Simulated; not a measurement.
# KCl: crystal structure

KCl, cubic, space group Fm3̄m (No. 225), a = 6.378 Å. Cell and atoms were relaxed with PBE.

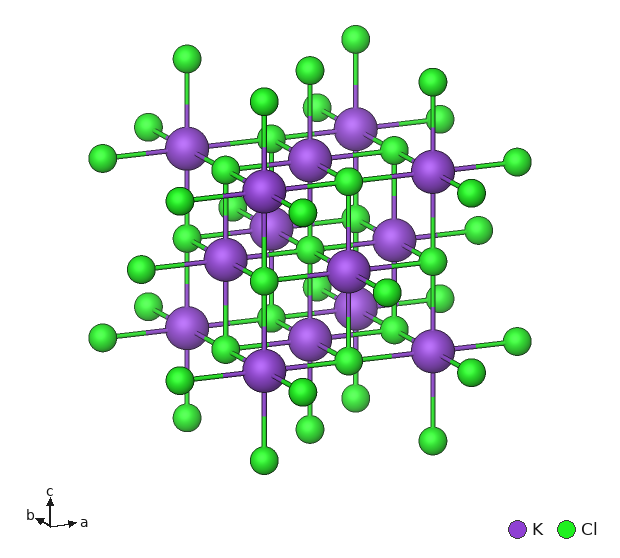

Atoms beyond the cell are drawn where they complete the neighbours of those inside.

## Read from the plot

1. By how many Cl atoms is K surrounded, and in which shape?
2. And seen from Cl: to which atoms is it bound?
3. Which formula do these two numbers give?

## Answers

1. Six Cl, at the corners of a regular octahedron, 3.19 Å away.
2. To six K.
3. Each K has 6 bonds to Cl and each Cl has 6 to K, so there is 6/6 = 1 Cl for each K: KCl.

Run time: 1.2 s on 4 threads of Arm Neoverse V2, shared host (cell relaxation, PBE, KCl, 2 atoms, k-mesh 8×8×8, cutoff 420 eV).
